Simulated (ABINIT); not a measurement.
BP (F-43m), treated twice.

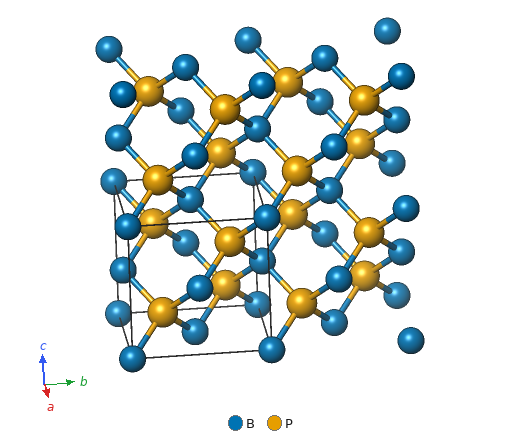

The structure (boron blue, phosphorus orange). Bonds to atoms that aren't drawn are left out. 1×2×2 conventional cells are drawn. Some periodic images of atoms are drawn too.

The structure is cubic, space group F-43m (No. 216). The conventional cell has a = 4.538 Å, b = 4.538 Å, c = 4.538 Å, α = 90.00°, β = 90.00°, γ = 90.00°. B has 4 P at 1.97 Å nearest. Nearest to P lie 4 B at 1.97 Å. Farther neighbours are not listed.

```xyz
2
Lattice="0.0000 2.2690 2.2690 2.2690 0.0000 2.2690 2.2690 2.2690 0.0000" Properties=species:S:1:pos:R:3 pbc="T T T"
B     0.0000    0.0000    0.0000
P     1.1345    1.1345    1.1345
```

The cell and positions come from the Crystallography Open Database and are kept as given unless a step says otherwise.

The first (ABINIT, G0W0 on PBE, norm-conserving files, 4×4×4 mesh, 17 bands, screening to 87.1 eV, Godby-Needs plasmon pole) moved the gap on the mesh from 1.35 eV to 1.86 eV.

Q: What gap does the second give (ABINIT, self-consistent COHSEX on PBE, norm-conserving files, 4×4×4 mesh, 17 bands, screening to 87.1 eV, static, carried to self-consistency)?

2.55 eV, that is +0.69 eV from the first. The static self-energy lacks the factor Z, and iterating it weakens the screening, so it overshoots.

A denser mesh or path gives a starting gap of 1.26 eV: the GW mesh misses a band edge, so its gaps are not the fundamental one.

The 4×4×4 mesh is coarse for this cell, which bears on the long-range parts of exchange and screening.

Measured cost of this study's runs, whether or not they are used above (ABINIT, PBE, BP, 2 atoms, cutoff 34 Ha), all on 4 MPI ranks of Arm Neoverse V1, shared host:

| run | k-mesh | bands | screening cutoff | frequencies | runs | wall time |
| --- | --- | --- | --- | --- | --- | --- |
| SCF | 8×8×8 | – | – | – | 1 | 4.1 s |
| states at fixed density | 4×4×4 | 21 | – | – | 1 | 2.5 s |
| screening | 4×4×4 | 17 | 3.2 Ha | plasmon pole | 1 | 2.6 s |
| G0W0 self-energy | 4×4×4 | 17 | 3.2 Ha | plasmon pole | 1 | 2.2 s |
| self-consistent COHSEX self-energy, one cycle | 4×4×4 | 17 | 3.2 Ha | – | 5 | 9.7 to 10 s each |
| screening, one cycle | 4×4×4 | 17 | 3.2 Ha | – | 8 | 2 to 2.6 s each |

Each time is that of one step. Some steps read the files of earlier runs, which need not all be listed here.

[Paths, hosts, dates, memory and timing lines, banners, echoed tables and standing remarks are left out of the program output.]

[Logs are printed without paths, hosts, clocks, repeated set-up lines and the standing remarks that a program may print on its own settings, such as how far it seeks lower states.]

[Runs of the session that timed out or met a known fault of the program may be left out.]

[Hosts, paths, dates, database ids (printed as entryN), source tags and the programs' standing remarks are cut or masked in the printed files.]

[G0W0 gaps are taken among the corrected bands and points alone; a level outside them can change the order at an edge.]

[Where the unnamed code stands beside ABINIT at settings called matched, ABINIT's density can come from a denser mesh and the files from another edition; pairs whose starting gaps differed by over 0.03 eV were left out, so agreement reads better than it is.]
